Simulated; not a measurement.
**Run report: Si8O, geometry relaxation (part 1 of 3)**

System: Si8O (slab, 9 atoms in the cell).
Method: DFT PBE, scalar-relativistic, plane waves, PAW, PAW set soft_1, spin-polarised.

The structure derives from a Materials Project entry. The input holds or restrains some coordinates.

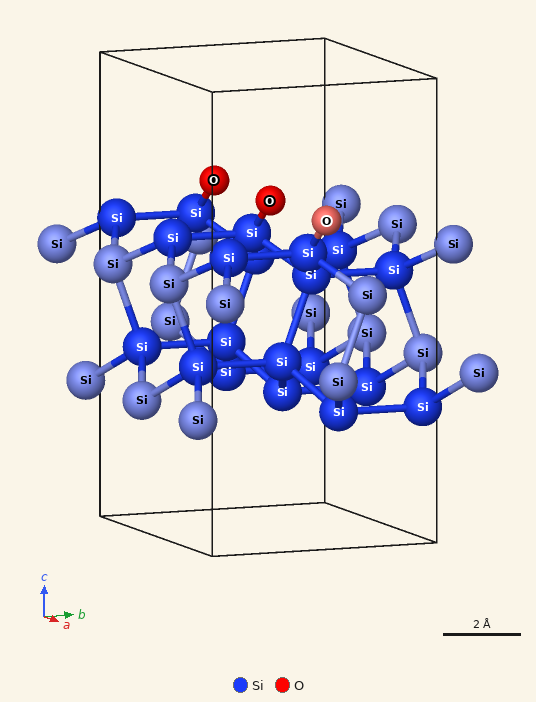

Fig. 1: The input geometry (ball-and-stick view of the 2 × 1 repeat of the cell, with the vacuum cut short, seen slightly off an axis; neighbours outside the cell are drawn fainter).

### The input
```yaml
crystal:
  lattice:
    - [3.8510822285, 0.0, 0.0]
    - [0.0, 6.3646810443, 0.0]
    - [0.0, 0.0, 19.7525435318]
  atoms:
    - { symbol: Si, position: [0.0, 0.9370679282, 0.2025055656] }
    - { symbol: Si, position: [0.0, 0.5629320718, 0.2025055656] }
    - { symbol: Si, position: [0.5, 0.4370679282, 0.2587875163] }
    - { symbol: Si, position: [0.5, 0.0629320718, 0.2587875163] }
    - { symbol: Si, position: [0.5, 0.9333044702, 0.3720589482] }
    - { symbol: Si, position: [0.5, 0.5666955298, 0.3720589482] }
    - { symbol: Si, position: [0.0, 0.4259907587, 0.4177964989] }
    - { symbol: Si, position: [0.0, 0.0740092413, 0.4177964989] }
    - { symbol: O, position: [0.3333333333, 0.4259907587, 0.4703643377], spin: 2.0 }
basis:
  ecutwfc: 420
kpoints:
  mp_grid: { grid: [7, 4, 1] }
hamiltonian:
  xc: pbe
  pseudopotentials: { kind: paw, paw: { folder: soft_1 } }
scf:
  occupations: { method: gaussian, width: 0.05 }
output:
  forces: true
  eigenvalues: true
  populations: true
magnetization:
  spin_polarized: true
relax:
  adjacent_minimum: "off"
  f_tol: 0.025
  max_steps: 16
  constraints: [{ sites: [0, 1, 2, 3, 4, 5, 6, 7] }, { sites: [8], fix: xy }]
efield:
  axis: 3
  dipole_correction: true
  ramp_width: 0.04
```

Machine: 2 threads of Intel Xeon (Granite Rapids), 32 GiB of memory available, shared host.

Launched with:
```bash
dft run input.yaml --threads 2 --pin off --max-ram 6144MiB --backend cpu --events-out ev --progress --plain --runs-dir out
```

### The program's output
```
Engine: dft, x86_64-unknown-linux-gnu
Pseudopotentials: kind: paw
Pseudopotential: Si, paw, valence charge 4, recommended cutoff 420 eV (normal), [file]
Pseudopotential: O, paw, valence charge 6, recommended cutoff 420 eV (normal), [file]
Functional definition: PBE
  parameter kappa = 0.804
  parameter beta = 0.06672455060314922
  exchange = pbe_x(kappa = kappa, mu = beta*pi^2/3)
  correlation = pbe_c(beta = beta)
Crystal: 9 atoms, lattice volume = 484.153 Å³
Basis set: ecut = 420 eV, 9523 PW (Γ), exchange–correlation on 54×90×270 points (8 copies of the dense FFT grid, shifted against one another)
Bands: 29, of which v1, the nominal top of the filled ones, is band 19 counted from 1 (18 counted from 0)
Symmetry: 1 space group operations
k-points: 15 of 28 (time reversal used)
Non-local potential: Si, projectors of the file, l = 0: 2, l = 1: 2, l = 2: 1
Non-local potential: O, projectors of the file, l = 0: 2, l = 1: 2, l = 2: 1
PAW form: soft (Blöchl's): semilocal exchange-correlation on the pseudo side does not see the compensation charge
PAW one-centre angular grid: Si, 110 points (default); XC on 64 Gauss nodes
PAW one-centre angular grid: O, 110 points (default); XC on 64 Gauss nodes
Initial density: superposition of atomic densities (neutral atoms: chi_scale 0, normalization atom)
Starting moments: Σ|m| = 2 μB on 1 of 9 sites
Initial wavefunctions: pseudopotential atomic-orbital guess
Functional: x = pbe(κ = 0.804, μ = 0.2195149727645171), c = pbe(β = 0.06672455060314922)
SCF iter   1: F=—  HF=-5650.369167 eV  |F-HF|=—  |Δ(HF+E_count)|=         —  Δρ=4.42e-2 (↑1.55e-2 ↓4.42e-2)  dr2=1.52e1  dr2_m=2.58e0  M=0.143 μB ∫|m|=0.495 μB  β_m=0.30  ethr=3.10e-3  p=-0.000 e·Å  D=-1.85e-8 V/Å  ΔV_dip=0.00 eV  dr2_dipole=1.76e0  V_vac-E_F(+/−)=6.52/6.52 eV  ⟨swp⟩=12.0  Hψ=6879  notcnv=0  defer=14
efield: sawtooth ramp at fractional position 0.8164 (placed from the atoms, in the widest stretch of the axis that holds none; the zero of the levels goes with the place), width 0.0400; the density the first Hamiltonian is built on has a dipole p = -0.000 e·Å; the dipole correction subtracts the counter field D = -1.85e-8 V/Å, which shifts the + side's vacuum level by +0.00 eV against the − side's; the planar-averaged density in the ramp window peaks in size at 2.4e-7 e/Å³
preconditioner: auto → LDOS  [metal: Δε(μ)=0.017 eV  Ē_g=7.954 eV  σ=0.050 eV  W_gap=0.19  n_scr=38 (ndim 8)  ℏωp=10.1 eV  f_vac=0.547  D(μ)=2.33/eV (n_scr^D=4)]
spin=Collinear: LDOS preconditioning applied to the charge; magnetization (m = ρ↑ − ρ↓) channel mixes plain (no charge-response kernel on spin).
SCF iter   2: F=—  HF=-5648.905787 eV  |F-HF|=—  |Δ(HF+E_count)|=    1.46e0  Δρ=2.46e-2 (↑1.26e-2 ↓2.46e-2)  dr2=3.85e0  dr2_m=1.11e0  M=0.216 μB ∫|m|=0.589 μB  β_m=0.30  ethr=3.10e-3  p=-0.050 e·Å  D=-1.85e-2 V/Å  ΔV_dip=0.37 eV  dr2_dipole=3.08e-1  V_vac-E_F(+/−)=6.28/5.92 eV  ⟨swp⟩=3.1  Hψ=2041  notcnv=0  defer=89  κ⁻¹=1.0e0(r=1)
SCF iter   3: F=—  HF=-5648.532338 eV  |F-HF|=—  |Δ(HF+E_count)|=   3.73e-1  Δρ=1.43e-2 (↑1.43e-2 ↓8.36e-3)  dr2=7.29e-1  dr2_m=4.74e-1  M=0.326 μB ∫|m|=0.706 μB  β_m=0.30  ethr=3.10e-3  p=-0.102 e·Å  D=-3.81e-2 V/Å  ΔV_dip=0.75 eV  dr2_dipole=1.02e-1  V_vac-E_F(+/−)=5.91/5.15 eV  ⟨swp⟩=3.0  Hψ=1896  notcnv=0  defer=91  κ⁻¹=6.0e-3(r=2)
SCF iter   4: F=—  HF=-5648.642804 eV  |F-HF|=—  |Δ(HF+E_count)|=   1.10e-1  Δρ=1.15e-2 (↑7.19e-3 ↓1.15e-2)  dr2=4.37e-1  dr2_m=3.42e-1  M=0.211 μB ∫|m|=0.604 μB  β_m=0.30  ethr=1.92e-3  p=-0.089 e·Å  D=-3.34e-2 V/Å  ΔV_dip=0.66 eV  dr2_dipole=1.11e-2  V_vac-E_F(+/−)=5.93/5.27 eV  ⟨swp⟩=2.3  Hψ=1441  notcnv=0  defer=99  κ⁻¹=5.3e-3(r=3)
SCF iter   5: F=—  HF=-5648.644831 eV  |F-HF|=—  |Δ(HF+E_count)|=   2.03e-3  Δρ=7.18e-3 (↑6.10e-3 ↓7.18e-3)  dr2=2.45e-2  dr2_m=1.93e-1  M=0.185 μB ∫|m|=0.585 μB  β_m=0.30  ethr=1.15e-3  p=-0.106 e·Å  D=-3.95e-2 V/Å  ΔV_dip=0.78 eV  dr2_dipole=8.10e-4  V_vac-E_F(+/−)=5.70/4.92 eV  ⟨swp⟩=2.5  Hψ=1279  notcnv=0  defer=101  κ⁻¹=5.7e-4(r=4)
SCF iter   6: F=—  HF=-5648.684439 eV  |F-HF|=—  |Δ(HF+E_count)|=   3.96e-2  Δρ=5.42e-3 (↑5.15e-3 ↓5.42e-3)  dr2=3.13e-3  dr2_m=1.24e-1  M=0.146 μB ∫|m|=0.555 μB  β_m=0.30  ethr=6.45e-5  p=-0.106 e·Å  D=-3.98e-2 V/Å  ΔV_dip=0.79 eV  dr2_dipole=9.00e-5  V_vac-E_F(+/−)=5.63/4.85 eV  ⟨swp⟩=2.5  Hψ=1557  notcnv=0  defer=102  κ⁻¹=6.3e-5(r=5)
SCF iter   7: F=—  HF=-5648.709565 eV  |F-HF|=—  |Δ(HF+E_count)|=   2.51e-2  Δρ=4.50e-3 (↑4.03e-3 ↓4.50e-3)  dr2=2.71e-3  dr2_m=8.06e-2  M=0.111 μB ∫|m|=0.529 μB  β_m=0.30  ethr=8.24e-6  p=-0.106 e·Å  D=-3.97e-2 V/Å  ΔV_dip=0.78 eV  dr2_dipole=1.99e-4  V_vac-E_F(+/−)=5.61/4.82 eV  ⟨swp⟩=2.0  Hψ=1412  notcnv=0  defer=102  κ⁻¹=1.5e-5(r=6)
SCF iter   8: F=—  HF=-5648.725255 eV  |F-HF|=—  |Δ(HF+E_count)|=   1.57e-2  Δρ=3.47e-3 (↑3.42e-3 ↓3.47e-3)  dr2=1.70e-4  dr2_m=5.27e-2  M=0.082 μB ∫|m|=0.510 μB  β_m=0.41  ethr=7.12e-6  p=-0.108 e·Å  D=-4.04e-2 V/Å  ΔV_dip=0.80 eV  dr2_dipole=5.99e-7  V_vac-E_F(+/−)=5.58/4.78 eV  ⟨swp⟩=2.1  Hψ=1294  notcnv=0  defer=102
Mixer restart at iter 8: flushing history
spin-set hold released at iteration 8 (site moments contracting): the magnetisation degrees of freedom join the quasi-Newton model from the next iteration; the mixer history was flushed
SCF iter   9: F=—  HF=-5648.737986 eV  |F-HF|=—  |Δ(HF+E_count)|=   1.27e-2  Δρ=2.58e-3 (↑2.49e-3 ↓2.58e-3)  dr2=1.83e-4  dr2_m=2.85e-2  M=0.050 μB ∫|m|=0.496 μB  β_m=0.65  ethr=4.46e-7  p=-0.108 e·Å  D=-4.04e-2 V/Å  ΔV_dip=0.80 eV  dr2_dipole=8.99e-7  V_vac-E_F(+/−)=5.57/4.77 eV  ⟨swp⟩=3.0  Hψ=1923  notcnv=0  defer=102
density mixer auto → msr1: a metal under ldos (density of states about μ 0.81 of a free-electron gas's, 38 screened modes)
SCF iter  10: F=—  HF=-5648.757756 eV  |F-HF|=—  |Δ(HF+E_count)|=   1.98e-2  Δρ=3.70e-4 (↑3.69e-4 ↓3.70e-4)  dr2=1.13e-4  dr2_m=5.90e-4  M=-0.028 μB ∫|m|=0.479 μB  β_m=0.82  ethr=4.46e-7  p=-0.109 e·Å  D=-4.09e-2 V/Å  ΔV_dip=0.81 eV  dr2_dipole=6.94e-6  V_vac-E_F(+/−)=5.57/4.76 eV  ⟨swp⟩=4.1  Hψ=2462  notcnv=0  defer=102
SCF iter  11: F=—  HF=-5648.760957 eV  |F-HF|=—  |Δ(HF+E_count)|=   3.20e-3  Δρ=3.02e-4 (↑2.50e-4 ↓3.02e-4)  dr2=2.47e-4  dr2_m=3.19e-4  M=-0.033 μB ∫|m|=0.520 μB  β_m=0.91  ethr=2.96e-7  p=-0.109 e·Å  D=-4.09e-2 V/Å  ΔV_dip=0.81 eV  dr2_dipole=4.76e-5  V_vac-E_F(+/−)=5.57/4.76 eV  ⟨swp⟩=3.1  Hψ=1979  notcnv=0  defer=94
SCF iter  12: F=—  HF=-5648.762807 eV  |F-HF|=—  |Δ(HF+E_count)|=   1.85e-3  Δρ=2.36e-4 (↑2.23e-4 ↓2.36e-4)  dr2=4.82e-5  dr2_m=2.30e-4  M=-0.034 μB ∫|m|=0.572 μB  β_m=0.96  ethr=2.96e-7  p=-0.110 e·Å  D=-4.11e-2 V/Å  ΔV_dip=0.81 eV  dr2_dipole=1.46e-6  V_vac-E_F(+/−)=5.57/4.76 eV  ⟨swp⟩=3.0  Hψ=1807  notcnv=0  defer=94
SCF iter  13: F=—  HF=-5648.764128 eV  |F-HF|=—  |Δ(HF+E_count)|=   1.32e-3  Δρ=2.22e-4 (↑1.96e-4 ↓2.22e-4)  dr2=6.99e-5  dr2_m=1.90e-4  M=-0.031 μB ∫|m|=0.625 μB  β_m=0.98  ethr=4.11e-8  p=-0.110 e·Å  D=-4.13e-2 V/Å  ΔV_dip=0.81 eV  dr2_dipole=2.50e-6  V_vac-E_F(+/−)=5.57/4.76 eV  ⟨swp⟩=19.6  Hψ=7133  notcnv=0
SCF iter  14: F=—  HF=-5648.766181 eV  |F-HF|=—  |Δ(HF+E_count)|=   2.05e-3  Δρ=1.68e-4 (↑1.68e-4 ↓1.67e-4)  dr2=5.18e-5  dr2_m=1.19e-4  M=-0.026 μB ∫|m|=0.730 μB  β_m=0.93  ethr=1.27e-7  p=-0.111 e·Å  D=-4.14e-2 V/Å  ΔV_dip=0.82 eV  dr2_dipole=6.68e-6  V_vac-E_F(+/−)=5.57/4.75 eV  ⟨swp⟩=4.0  Hψ=2006  notcnv=0
SCF iter  15: F=—  HF=-5648.767738 eV  |F-HF|=—  |Δ(HF+E_count)|=   1.56e-3  Δρ=1.05e-4 (↑7.36e-5 ↓1.05e-4)  dr2=5.02e-5  dr2_m=3.04e-5  M=-0.015 μB ∫|m|=0.888 μB  β_m=0.99  ethr=1.27e-7  p=-0.112 e·Å  D=-4.18e-2 V/Å  ΔV_dip=0.83 eV  dr2_dipole=2.54e-9  V_vac-E_F(+/−)=5.56/4.73 eV  ⟨swp⟩=4.6  Hψ=2405  notcnv=0  defer=3
SCF iter  16: F=—  HF=-5648.767876 eV  |F-HF|=—  |Δ(HF+E_count)|=   1.37e-4  Δρ=5.71e-5 (↑5.50e-5 ↓5.71e-5)  dr2=1.94e-5  dr2_m=1.23e-5  M=-0.014 μB ∫|m|=0.907 μB  β_m=0.93  ethr=1.27e-7  p=-0.112 e·Å  D=-4.18e-2 V/Å  ΔV_dip=0.83 eV  dr2_dipole=2.55e-8  V_vac-E_F(+/−)=5.56/4.73 eV  ⟨swp⟩=3.2  Hψ=1702  notcnv=0  defer=8
SCF iter  17: F=—  HF=-5648.767916 eV  |F-HF|=—  |Δ(HF+E_count)|=   4.06e-5  Δρ=4.30e-5 (↑4.13e-5 ↓4.30e-5)  dr2=4.13e-6  dr2_m=7.38e-6  M=-0.014 μB ∫|m|=0.918 μB  β_m=0.92  ethr=4.11e-8  p=-0.112 e·Å  D=-4.19e-2 V/Å  ΔV_dip=0.83 eV  dr2_dipole=4.92e-8  V_vac-E_F(+/−)=5.56/4.73 eV  ⟨swp⟩=13.6  Hψ=5261  notcnv=0
SCF iter  18: F=—  HF=-5648.768004 eV  |F-HF|=—  |Δ(HF+E_count)|=   8.77e-5  Δρ=1.42e-5 (↑1.16e-5 ↓1.42e-5)  dr2=1.06e-6  dr2_m=6.58e-7  M=-0.011 μB ∫|m|=0.958 μB  β_m=0.94  ethr=1.09e-8  p=-0.112 e·Å  D=-4.19e-2 V/Å  ΔV_dip=0.83 eV  dr2_dipole=5.48e-9  V_vac-E_F(+/−)=5.56/4.73 eV  ⟨swp⟩=11.1  Hψ=5099  notcnv=0
SCF iter  19: F=—  HF=-5648.768010 eV  |F-HF|=—  |Δ(HF+E_count)|=   5.53e-6  Δρ=4.38e-6 (↑4.38e-6 ↓4.29e-6)  dr2=3.27e-7  dr2_m=5.37e-8  M=-0.011 μB ∫|m|=0.972 μB  β_m=0.85  ethr=2.79e-9  p=-0.112 e·Å  D=-4.19e-2 V/Å  ΔV_dip=0.83 eV  dr2_dipole=2.10e-11  V_vac-E_F(+/−)=5.56/4.73 eV  ⟨swp⟩=8.6  Hψ=4392  notcnv=0
SCF iter  20: F=-5648.768010 eV  HF=-5648.768010 eV  |F-HF|=4.49e-8  |Δ(HF+E_count)|=   3.24e-7  Δρ=2.00e-6 (↑2.00e-6 ↓1.68e-6)  dr2=1.33e-8  dr2_m=1.38e-8  M=-0.011 μB ∫|m|=0.968 μB  ethr=8.62e-10  p=-0.112 e·Å  D=-4.19e-2 V/Å  ΔV_dip=0.83 eV  dr2_dipole=3.31e-10  V_vac-E_F(+/−)=5.56/4.73 eV  ⟨swp⟩=6.4  Hψ=3647  notcnv=0
SCF 1 converged in 20 iterations: F = -5648.768010 eV  dr2 = 1.33e-8
  greatest PAW one-centre occupation: 0.878 electrons in one spin orbital (limit 2), on the O atom at site 8 (counted from 0), in its partial waves of l = 0
relax step   1: F+E_penalty+E_count = -5648.76801010 eV  Δ(F+E_penalty+E_count) = +0.000e0 eV  max|allowed force component| = 2.633e-1 eV/Å  Δτ_max = 0.0000 Å  (20 SCF iters, dr2 threshold 1.56e-5 eV, accepted)
Initial density: handed on by an earlier stage of this run
Starting moments: Σ|m| = 2 μB on 1 of 9 sites; this step starts from the density that it was given
Initial wavefunctions: those handed on with the density
iter 1 solved again at ethr=1.15e-6 eV; its pass at ethr=3.10e-3 eV (dr2=4.38e-4 eV) is discarded
SCF iter   1: F=—  HF=-5648.769260 eV  |F-HF|=—  |Δ(HF+E_count)|=         —  Δρ=4.73e-4 (↑3.35e-4 ↓4.73e-4)  dr2=4.50e-4  dr2_m=6.48e-4  M=-0.012 μB ∫|m|=0.968 μB  β_m=1.20  ethr=1.15e-6  p=-0.112 e·Å  D=-4.19e-2 V/Å  ΔV_dip=0.83 eV  dr2_dipole=1.05e-4  V_vac-E_F(+/−)=5.55/4.73 eV  ⟨swp⟩=2.2  Hψ=2865  notcnv=0  defer=14
efield: sawtooth ramp at fractional position 0.8164 (handed on by an earlier solve), width 0.0400; the density the first Hamiltonian is built on has a dipole p = -0.112 e·Å; the dipole correction subtracts the counter field D = -4.19e-2 V/Å, which shifts the + side's vacuum level by +0.83 eV against the − side's; the planar-averaged density in the ramp window peaks in size at 5.4e-7 e/Å³
preconditioner: auto → LDOS  [metal: Δε(μ)=0.043 eV  Ē_g=7.457 eV  σ=0.050 eV  W_gap=0.44  n_scr=38 (ndim 8)  ℏωp=10.1 eV  f_vac=0.565  D(μ)=1.63/eV (n_scr^D=4)]
spin=Collinear: LDOS preconditioning applied to the charge; magnetization (m = ρ↑ − ρ↓) channel mixes plain (no charge-response kernel on spin).
SCF iter   2: F=—  HF=-5648.769655 eV  |F-HF|=—  |Δ(HF+E_count)|=   3.94e-4  Δρ=9.95e-5 (↑9.95e-5 ↓8.83e-5)  dr2=1.65e-4  dr2_m=1.25e-6  M=-0.012 μB ∫|m|=0.969 μB  β_m=0.30  ethr=1.15e-6  p=-0.111 e·Å  D=-4.15e-2 V/Å  ΔV_dip=0.82 eV  dr2_dipole=3.31e-5  V_vac-E_F(+/−)=5.55/4.73 eV  ⟨swp⟩=2.0  Hψ=1271  notcnv=0  defer=14
density mixer auto → msr1: a metal under ldos (density of states about μ 0.78 of a free-electron gas's, 38 screened modes)
SCF iter   3: F=—  HF=-5648.769621 eV  |F-HF|=—  |Δ(HF+E_count)|=   3.35e-5  Δρ=7.43e-5 (↑7.43e-5 ↓5.57e-5)  dr2=5.53e-5  dr2_m=5.14e-6  M=-0.011 μB ∫|m|=0.969 μB  β_m=0.55  ethr=4.35e-7  p=-0.110 e·Å  D=-4.12e-2 V/Å  ΔV_dip=0.81 eV  dr2_dipole=7.90e-6  V_vac-E_F(+/−)=5.54/4.73 eV  ⟨swp⟩=1.0  Hψ=776  notcnv=0  defer=14
iter 4 did not close the SCF: its close was put off for a magnetic moment that had not settled (scf_convergence_deferred on its scf_iter line)
SCF iter   4: F=-5648.769615 eV  HF=-5648.769614 eV  |F-HF|=7.52e-7  |Δ(HF+E_count)|=   7.18e-6  Δρ=1.05e-5 (↑1.05e-5 ↓1.01e-5)  dr2=1.51e-6  dr2_m=5.94e-8  M=-0.011 μB ∫|m|=0.969 μB  β_m=0.74  ethr=1.14e-8  p=-0.109 e·Å  D=-4.08e-2 V/Å  ΔV_dip=0.81 eV  dr2_dipole=1.04e-8  V_vac-E_F(+/−)=5.54/4.73 eV  ⟨swp⟩=10.2  Hψ=4994  notcnv=0
iter 5 did not close the SCF: its close was put off for a magnetic moment that had not settled (scf_convergence_deferred on its scf_iter line)
SCF iter   5: F=-5648.769615 eV  HF=-5648.769615 eV  |F-HF|=3.81e-8  |Δ(HF+E_count)|=   1.28e-6  Δρ=2.76e-6 (↑2.76e-6 ↓2.76e-6)  dr2=8.81e-8  dr2_m=2.39e-8  M=-0.011 μB ∫|m|=0.968 μB  β_m=0.74  ethr=3.97e-9  p=-0.109 e·Å  D=-4.08e-2 V/Å  ΔV_dip=0.81 eV  dr2_dipole=7.89e-9  V_vac-E_F(+/−)=5.53/4.73 eV  ⟨swp⟩=4.3  Hψ=3120  notcnv=0
iter 6 did not close the SCF: its close was put off for a magnetic moment that had not settled (scf_convergence_deferred on its scf_iter line)
SCF iter   6: F=-5648.769615 eV  HF=-5648.769615 eV  |F-HF|=1.90e-8  |Δ(HF+E_count)|=   9.41e-8  Δρ=2.01e-6 (↑1.83e-6 ↓2.01e-6)  dr2=1.53e-8  dr2_m=1.51e-8  M=-0.011 μB ∫|m|=0.968 μB  β_m=0.83  ethr=2.32e-10  p=-0.109 e·Å  D=-4.08e-2 V/Å  ΔV_dip=0.81 eV  dr2_dipole=2.19e-10  V_vac-E_F(+/−)=5.53/4.73 eV  ⟨swp⟩=2.2  Hψ=2491  notcnv=0
iter 7 did not close the SCF: its close was put off for a magnetic moment that had not settled (scf_convergence_deferred on its scf_iter line)
SCF iter   7: F=-5648.769615 eV  HF=-5648.769615 eV  |F-HF|=9.63e-9  |Δ(HF+E_count)|=   3.97e-8  Δρ=1.49e-6 (↑1.27e-6 ↓1.49e-6)  dr2=6.21e-9  dr2_m=8.11e-9  M=-0.011 μB ∫|m|=0.968 μB  β_m=0.92  ethr=4.02e-11  p=-0.109 e·Å  D=-4.08e-2 V/Å  ΔV_dip=0.81 eV  dr2_dipole=1.57e-12  V_vac-E_F(+/−)=5.53/4.73 eV  ⟨swp⟩=1.9  Hψ=2606  notcnv=0
SCF iter   8: F=-5648.769615 eV  HF=-5648.769615 eV  |F-HF|=6.23e-9  |Δ(HF+E_count)|=   2.85e-8  Δρ=9.17e-7 (↑8.62e-7 ↓9.17e-7)  dr2=3.16e-9  dr2_m=3.29e-9  M=-0.011 μB ∫|m|=0.967 μB  ethr=1.63e-11  p=-0.109 e·Å  D=-4.08e-2 V/Å  ΔV_dip=0.81 eV  dr2_dipole=1.10e-11  V_vac-E_F(+/−)=5.53/4.73 eV  ⟨swp⟩=1.2  Hψ=2881  notcnv=0
SCF 2 converged in 8 iterations: F = -5648.769615 eV  dr2 = 3.16e-9
relax step   2: F+E_penalty+E_count = -5648.76961538 eV  Δ(F+E_penalty+E_count) = -1.605e-3 eV  max|allowed force component| = 1.732e-1 eV/Å  Δτ_max = 0.0074 Å  (8 SCF iters, dr2 threshold 4.33e-6 eV, accepted)
```
